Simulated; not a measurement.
**Geometry relaxation of InCu2 (part 1 of 2)**

- system: InCu2 (6 atoms in the cell)
- method: DFT, LDA, PAW with the program's default frozen-core files, scalar-relativistic, no spin polarisation

The structure derives from an entry of the Crystallography Open Database. It belongs to a series of runs on one base structure; here: reactant 1 relaxed, PAW files. Figures and captions count atoms from 1; the log counts them from 0 in places.

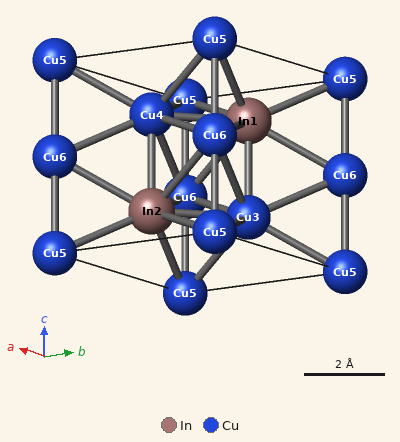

*The structure as given in the input (ball-and-stick view of the cell of the calculation, seen at an oblique angle; atoms are numbered from 1 in the order of the input).*

Input file:
```yaml
crystal:
  lattice:
    - [4.2943, 0.0, 0.0]
    - [-2.14715, 3.7189728915, 0.0]
    - [0.0, 0.0, 5.2328]
  atoms:
    - { symbol: In, position: [0.3333333333, 0.6666666667, 0.75] }
    - { symbol: In, position: [0.6666666667, 0.3333333333, 0.25] }
    - { symbol: Cu, position: [0.3333333333, 0.6666666667, 0.25] }
    - { symbol: Cu, position: [0.6666666667, 0.3333333333, 0.75] }
    - { symbol: Cu, position: [0.0, 0.0, 0.0] }
    - { symbol: Cu, position: [0.0, 0.0, 0.5] }
kpoints:
  mp_grid: { grid: [9, 9, 6] }
scf:
  occupations: { method: fermi_dirac, width: 0.05 }
hamiltonian:
  xc: lda
  pseudopotentials: { kind: paw }
output:
  forces: true
  stress: true
  eigenvalues: true
  write_density: true
  write_potential: true
  elf: true
  volumetric_format: npy
relax:
  f_tol: 0.005
  max_steps: 50
  cell: {}
```

Run on 2 threads of Arm Neoverse V2, 24 GiB of memory available, shared host.

Launched with:
```bash
dft run input.yaml --threads 2 --pin off --max-ram 5120MiB --backend cpu --events-out ev --progress --plain --runs-dir out
```

Log:
```
Engine: dft, aarch64-unknown-linux-gnu
Pseudopotentials: kind: paw
Pseudopotential: In, paw, valence charge 13, recommended cutoff 420 eV (normal), In.paw
Pseudopotential: Cu, paw, valence charge 19, recommended cutoff 420 eV (normal), Cu.paw
Functional definition: SPW92
  exchange = slater_x
  correlation = pw_c
Crystal: 6 atoms, lattice volume = 83.570 Å³
Basis set: ecut = 420 eV, 1607 PW (Γ)
Bands: 62, of which v1, the nominal top of the filled ones, is band 51 counted from 1 (50 counted from 0)
Symmetry: 24 space group operations
Space group: P63/mmc (ITA 194), of the structure as read, at distance tolerance 4.4e-5 Å
k-points: 48 of 486
Non-local potential: In, projectors of the file, l = 0: 2, l = 1: 2, l = 2: 2, l = 3: 2
Non-local potential: Cu, projectors of the file, l = 0: 3, l = 1: 2, l = 2: 3, l = 3: 1
PAW form: soft (Blöchl's): semilocal exchange-correlation on the pseudo side does not see the compensation charge
PAW frozen core: In, regenerated for the run's functional, and the local potential with it (the file was generated under x = pbe(κ = 0.804, μ = 0.2195149727645171), c = pbe(β = 0.06672455060314922))
PAW frozen core: Cu, regenerated for the run's functional, and the local potential with it (the file was generated under x = pbe(κ = 0.804, μ = 0.2195149727645171), c = pbe(β = 0.06672455060314922))
PAW one-centre angular grid: In, 590 points (default); XC on 64 Gauss nodes
PAW one-centre angular grid: Cu, 590 points (default); XC on 64 Gauss nodes
Initial density: superposition of atomic densities (neutral atoms: chi_scale 0, normalization atom), corrected by the library's trained network
Initial wavefunctions: pseudopotential atomic-orbital guess
Functional: x = slater, c = lda
SCF iter   1: F=—  HF=-37136.794748 eV  |F-HF|=—  |Δ(HF+E_count)|=         —  Δρ=1.74e-2  dr2=1.16e-1  ethr=1.77e-3  ⟨swp⟩=6.1  Hψ=10785  notcnv=0  defer=14
preconditioner: auto → Kerker (q_TF=auto, 2.820 Å⁻¹)  [metal: Δε(μ)=0.022 eV  Ē_g=12.613 eV  σ=0.050 eV  W_gap=0.11  n_scr=22 (ndim 8)  ℏωp=34.0 eV  f_vac=0.000  D(μ)=1.74/eV (n_scr^D=8)]
SCF iter   2: F=—  HF=-37136.763353 eV  |F-HF|=—  |Δ(HF+E_count)|=   3.14e-2  Δρ=3.47e-3  dr2=5.24e-3  ethr=1.14e-4  ⟨swp⟩=2.5  Hψ=5632  notcnv=0  defer=191
SCF iter   3: F=—  HF=-37136.760963 eV  |F-HF|=—  |Δ(HF+E_count)|=   2.39e-3  Δρ=2.44e-3  dr2=2.09e-3  ethr=5.13e-6  ⟨swp⟩=2.2  Hψ=4595  notcnv=0  defer=191
SCF iter   4: F=—  HF=-37136.760355 eV  |F-HF|=—  |Δ(HF+E_count)|=   6.08e-4  Δρ=3.75e-4  dr2=6.23e-5  ethr=2.05e-6  ⟨swp⟩=2.0  Hψ=3332  notcnv=0  defer=191
SCF iter   5: F=—  HF=-37136.760376 eV  |F-HF|=—  |Δ(HF+E_count)|=   2.12e-5  Δρ=1.86e-4  dr2=1.93e-5  ethr=6.11e-8  ⟨swp⟩=2.0  Hψ=3976  notcnv=0  defer=191
SCF iter   6: F=—  HF=-37136.760375 eV  |F-HF|=—  |Δ(HF+E_count)|=   1.57e-6  Δρ=1.15e-4  dr2=8.76e-6  ethr=1.89e-8  ⟨swp⟩=2.0  Hψ=5033  notcnv=0  defer=191
SCF iter   7: F=—  HF=-37136.760373 eV  |F-HF|=—  |Δ(HF+E_count)|=   1.48e-6  Δρ=3.99e-5  dr2=9.86e-7  ethr=8.59e-9  ⟨swp⟩=2.3  Hψ=3706  notcnv=0  defer=191
SCF iter   8: F=-37136.760373 eV  HF=-37136.760373 eV  |F-HF|=1.09e-7  |Δ(HF+E_count)|=   3.46e-7  Δρ=1.04e-5  dr2=9.45e-8  ethr=9.80e-11  ⟨swp⟩=11.1  Hψ=21943  notcnv=0
SCF 1 converged in 8 iterations: F = -37136.760373 eV  dr2 = 9.45e-8
  greatest PAW one-centre occupation: 1.000 electrons in one spin orbital (limit 2), on the Cu atom at site 4 (counted from 0), in its partial waves of l = 0
relax step   1: F+E_penalty+E_count = -37136.76037293 eV  Δ(F+E_penalty+E_count) = +0.000e0 eV  max|allowed force component| = 1.480e-16 eV/Å  Δτ_max = 0.0000 Å  P = +1.750 GPa  Ω = 83.570 Å³  (8 SCF iters, dr2 threshold 1.00e-7 eV, accepted)
Crystal: 6 atoms, lattice volume = 84.546 Å³
Basis set: ecut = 420 eV, 1643 PW (Γ)
Initial density: handed on by an earlier stage of this run
Initial wavefunctions: those handed on with the density
iter 1 solved again at ethr=8.20e-6 eV; its pass at ethr=3.10e-3 eV (dr2=8.37e-3 eV) is discarded
SCF iter   1: F=—  HF=-37136.772872 eV  |F-HF|=—  |Δ(HF+E_count)|=         —  Δρ=3.75e-3  dr2=8.47e-3  ethr=8.20e-6  ⟨swp⟩=2.2  Hψ=11766  notcnv=0
preconditioner: auto → Kerker (q_TF=auto, 2.815 Å⁻¹)  [metal: Δε(μ)=0.081 eV  Ē_g=12.644 eV  σ=0.050 eV  W_gap=0.35  n_scr=22 (ndim 8)  ℏωp=33.8 eV  f_vac=0.000  D(μ)=1.75/eV (n_scr^D=8)]
SCF iter   2: F=—  HF=-37136.771454 eV  |F-HF|=—  |Δ(HF+E_count)|=   1.42e-3  Δρ=7.85e-4  dr2=5.54e-4  ethr=8.20e-6  ⟨swp⟩=2.0  Hψ=3824  notcnv=0
SCF iter   3: F=—  HF=-37136.771197 eV  |F-HF|=—  |Δ(HF+E_count)|=   2.58e-4  Δρ=6.27e-4  dr2=3.55e-4  ethr=5.43e-7  ⟨swp⟩=2.0  Hψ=4014  notcnv=0
SCF iter   4: F=—  HF=-37136.771134 eV  |F-HF|=—  |Δ(HF+E_count)|=   6.25e-5  Δρ=1.81e-4  dr2=1.69e-5  ethr=3.48e-7  ⟨swp⟩=2.0  Hψ=3828  notcnv=0
SCF iter   5: F=—  HF=-37136.771146 eV  |F-HF|=—  |Δ(HF+E_count)|=   1.24e-5  Δρ=1.41e-4  dr2=9.37e-6  ethr=1.66e-8  ⟨swp⟩=2.0  Hψ=5416  notcnv=0
SCF iter   6: F=-37136.771144 eV  HF=-37136.771144 eV  |F-HF|=5.03e-8  |Δ(HF+E_count)|=   2.89e-6  Δρ=2.18e-5  dr2=3.87e-7  ethr=5.88e-10  ⟨swp⟩=6.9  Hψ=19723  notcnv=0
SCF 2 converged in 6 iterations: F = -37136.771144 eV  dr2 = 3.87e-7
  greatest PAW one-centre occupation: 1.000 electrons in one spin orbital (limit 2), on the Cu atom at site 5 (counted from 0), in its partial waves of l = 0
relax step   2: F+E_penalty+E_count = -37136.77114356 eV  Δ(F+E_penalty+E_count) = -1.077e-2 eV  max|allowed force component| = 1.665e-16 eV/Å  Δτ_max = 0.0000 Å  P = +0.084 GPa  Ω = 84.546 Å³  energy of the carried Pulay correction = -5.498e-4 eV  (6 SCF iters, dr2 threshold 6.00e-7 eV, accepted)
Crystal: 6 atoms, lattice volume = 84.595 Å³
iter 1 solved again at ethr=3.74e-8 eV; its pass at ethr=3.10e-3 eV (dr2=3.81e-5 eV) is discarded
SCF iter   1: F=—  HF=-37136.771381 eV  |F-HF|=—  |Δ(HF+E_count)|=         —  Δρ=2.52e-4  dr2=4.09e-5  ethr=3.74e-8  ⟨swp⟩=2.9  Hψ=12477  notcnv=0
preconditioner: auto → Kerker (q_TF=auto, 2.815 Å⁻¹)  [metal: Δε(μ)=0.079 eV  Ē_g=12.621 eV  σ=0.050 eV  W_gap=0.34  n_scr=22 (ndim 8)  ℏωp=33.8 eV  f_vac=0.000  D(μ)=1.75/eV (n_scr^D=8)]
SCF iter   2: F=—  HF=-37136.771374 eV  |F-HF|=—  |Δ(HF+E_count)|=   6.46e-6  Δρ=1.01e-4  dr2=8.41e-6  ethr=3.74e-8  ⟨swp⟩=2.1  Hψ=3771  notcnv=0
SCF iter   3: F=—  HF=-37136.771372 eV  |F-HF|=—  |Δ(HF+E_count)|=   2.34e-6  Δρ=7.13e-5  dr2=4.18e-6  ethr=8.25e-9  ⟨swp⟩=2.1  Hψ=4149  notcnv=0
iter 4 did not close the SCF: its close was put off for the readings that it lacked (scf_convergence_deferred on its scf_iter line)
SCF iter   4: F=-37136.771371 eV  HF=-37136.771371 eV  |F-HF|=7.64e-8  |Δ(HF+E_count)|=   9.45e-7  Δρ=1.71e-5  dr2=2.04e-7  ethr=4.10e-9  ⟨swp⟩=2.0  Hψ=3809  notcnv=0
iter 5 did not close the SCF: its close was put off for the readings that it lacked (scf_convergence_deferred on its scf_iter line)
SCF iter   5: F=-37136.771371 eV  HF=-37136.771371 eV  |F-HF|=9.63e-8  |Δ(HF+E_count)|=   1.63e-9  Δρ=1.23e-5  dr2=6.75e-8  ethr=2.00e-10  ⟨swp⟩=2.0  Hψ=4838  notcnv=0
SCF iter   6: F=-37136.771371 eV  HF=-37136.771371 eV  |F-HF|=7.68e-9  |Δ(HF+E_count)|=   1.63e-8  Δρ=3.27e-6  dr2=6.36e-9  ethr=6.62e-11  ⟨swp⟩=5.3  Hψ=18130  notcnv=0
SCF 3 converged in 6 iterations: F = -37136.771371 eV  dr2 = 6.36e-9
relax step   3: F+E_penalty+E_count = -37136.77137089 eV  Δ(F+E_penalty+E_count) = -2.273e-4 eV  max|allowed force component| = 2.220e-16 eV/Å  Δτ_max = 0.0000 Å  P = -0.003 GPa  Ω = 84.595 Å³  energy of the carried Pulay correction = -5.794e-4 eV  (6 SCF iters, dr2 threshold 2.41e-7 eV, accepted)
Initial wavefunctions: pseudopotential atomic-orbital guess (no wavefunctions were taken with the density)
iter 1 solved again at ethr=1.19e-8 eV; its pass at ethr=3.10e-3 eV (dr2=1.21e-5 eV) is discarded
SCF iter   1: F=—  HF=-37136.771853 eV  |F-HF|=—  |Δ(HF+E_count)|=         —  Δρ=4.37e-4  dr2=3.46e-6  ethr=1.19e-8  ⟨swp⟩=3.9  Hψ=19627  notcnv=0
preconditioner: auto → Kerker (q_TF=auto, 2.815 Å⁻¹)  [metal: Δε(μ)=0.078 eV  Ē_g=12.620 eV  σ=0.050 eV  W_gap=0.34  n_scr=22 (ndim 8)  ℏωp=33.8 eV  f_vac=0.000  D(μ)=1.75/eV (n_scr^D=8)]
SCF iter   2: F=—  HF=-37136.771917 eV  |F-HF|=—  |Δ(HF+E_count)|=   6.44e-5  Δρ=2.22e-4  dr2=9.20e-7  ethr=3.40e-9  ⟨swp⟩=1.0  Hψ=2976  notcnv=0
SCF iter   3: F=—  HF=-37136.771939 eV  |F-HF|=—  |Δ(HF+E_count)|=   2.21e-5  Δρ=5.29e-6  dr2=1.23e-8  ethr=9.02e-10  ⟨swp⟩=1.0  Hψ=2976  notcnv=0
SCF iter   4: F=—  HF=-37136.771939 eV  |F-HF|=—  |Δ(HF+E_count)|=   2.20e-9  Δρ=6.82e-7  dr2=1.80e-10  ethr=1.20e-11  ⟨swp⟩=2.0  Hψ=5003  notcnv=0
SCF iter   5: F=—  HF=-37136.771939 eV  |F-HF|=—  |Δ(HF+E_count)|=  3.93e-10  Δρ=6.32e-7  dr2=2.05e-10  ethr=1.00e-12  ⟨swp⟩=2.0  Hψ=3826  notcnv=0
SCF iter   6: F=-37136.771939 eV  HF=-37136.771939 eV  |F-HF|=3.64e-11  |Δ(HF+E_count)|=  2.18e-11  Δρ=2.14e-7  dr2=2.46e-11  ethr=1.00e-12  ⟨swp⟩=4.2  Hψ=13008  notcnv=0
SCF 4 converged in 6 iterations: F = -37136.771939 eV  dr2 = 2.46e-11
relax step   4: F+E_penalty+E_count = -37136.77193914 eV  Δ(F+E_penalty+E_count) = -5.683e-4 eV  max|allowed force component| = 1.480e-16 eV/Å  Δτ_max = 0.0000 Å  P = -0.002 GPa  Ω = 84.595 Å³  stress off target by 2.13e-2 GPa  SCF on the basis re-selected at this cell (its energy is not comparable with the rows above)  (6 SCF iters)
```

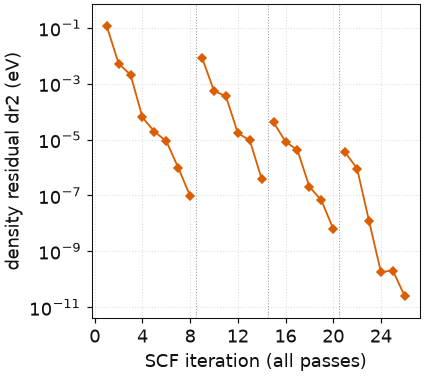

*Convergence of the self-consistent field: density residual dr2 against the SCF iteration. The dotted lines part the SCF passes of the relaxation: geometry steps, rejected trials and re-solves on a re-selected basis.*

The passes take 8, 6, 6 and 6 iterations.

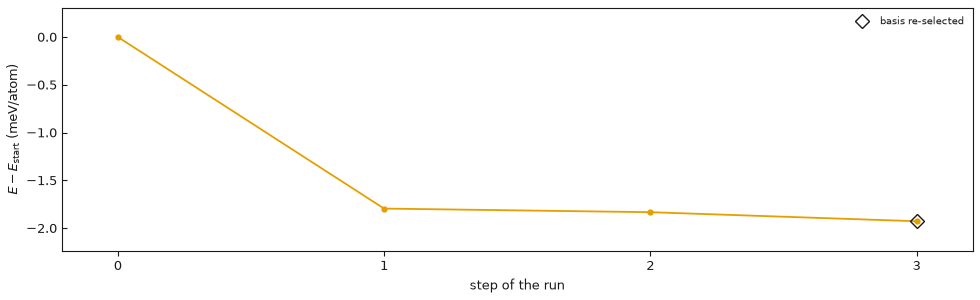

*Progress of the relaxation, step by step (the first geometry is step 0 here and step 1 in the log).*

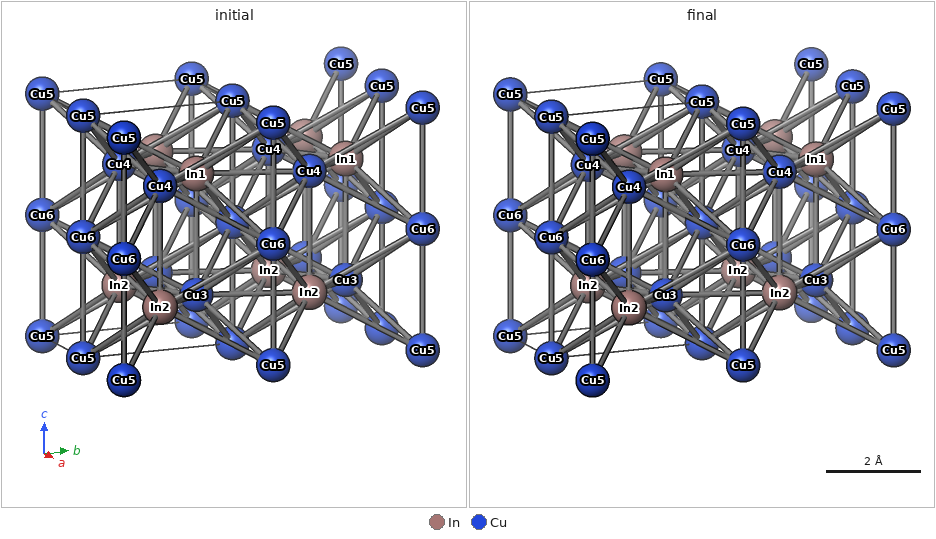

*Before (left) and after (right) the relaxation, at one scale (ball-and-stick view of the cell of the calculation, repeated 2 × 2 × 1, seen slightly off an axis).*

After 2 geometry steps the energy has fallen by 1.8 meV per atom. All forces vanish by symmetry, so only the cell relaxes. The pressure goes from 1.75 to 0.00 GPa. The atoms keep their places relative to the cell (all moves are under 0.005 Å). The volume changes by +1.2 %, with a = b 4.294 → 4.328 Å (+0.8 %), c 5.233 → 5.214 Å (−0.4 %). Distances before and after: In1–Cu4 2.479 → 2.499 Å, In1–Cu5 2.803 → 2.819 Å, Cu3–Cu5 2.803 → 2.819 Å, Cu5–Cu6 2.616 → 2.607 Å. The space group stays P6_3/mmc (No. 194). A last SCF at the same geometry on a re-selected plane-wave basis shifts the energy by −0.1 meV per atom. (Atoms are counted from 1 in the order of the input.)

```
basis re-selected at this cell: Δ(F+E_penalty+E_count) = -5.683e-4 eV, ΔP = +0.001 GPa vs the last step (what re-selecting the basis moved, of the pressure what is left beyond the Pulay correction that the steps carried, after the strain that the cell walked since its last selection, with what the two solves' SCF thresholds leave and, on support functions, any second-order correction that the steps lacked; it is no measure of the basis error at this ecutwfc). This SCF's stress stands 2.13e-2 GPa from its target on what of the cell is left free (relax.cell.stress_tol is 5.00e-2 GPa) and its largest allowed force component is 1.48e-16 eV/Å (relax.f_tol is 5.00e-3 eV/Å): within both
SCF converged after 6 iterations
Free energy (F): -37136.771939 eV
Harris-Foulkes:  -37136.771939 eV  (|F-HF|=3.64e-11)
Internal energy: -37136.758816 eV  (E = F + TS)
E sigma→0 (E₀):  -37136.765377 eV
Entropy (-TS):   -0.013124 eV (-2.187 meV/atom)
Fermi energy:    16.247956 eV
--- Per-component energies (eV) ---
  E_band       = -1422.162693
  E_kinetic    = 1698.280257
  E_local      = -19313.615388  (includes V_loc(G=0)·N_el)
  E_nonlocal   = 2327.491486
  E_hartree    = 8484.595401
  E_xc         = -786.682851
  E_vxc        = -668.630389  (∫ρ·V_xc dr)
  E_paw        = -14414.529490  (= ΣΔE_a)
  E_vpaw       = -2434.880182  (= ΣTr[D̂ρ^β])
  E_aug_tail   = 0.000876  (compensation charges beyond the density's cutoff)
  E_ewald      = -15134.666819
  E_core_change = 2.367713  (= ΣΔE_core)
  E_smearing   = -0.013124  (= −TS)
  E_closure    = -0.000000  (closes the sum)
  Σ components = -37136.771939   (vs F -37136.771939, Δ=0.00e0)
--- Forces (eV/Å), atoms counted from 1 ---
  atom   1  In     0.00000000    -0.00000000     0.00000000
  atom   2  In     0.00000000     0.00000000     0.00000000
  atom   3  Cu    -0.00000000    -0.00000000     0.00000000
  atom   4  Cu    -0.00000000     0.00000000     0.00000000
  atom   5  Cu    -0.00000000     0.00000000     0.00000000
  atom   6  Cu    -0.00000000    -0.00000000     0.00000000
  max |Σ_I F_I| component: 7.40e-17 eV/Å
```

Run time: the run behind this (6 atoms in its input) needed 31 s (wall time) on 2 threads of Arm Neoverse V2. The machine was shared, and the program was a development build.
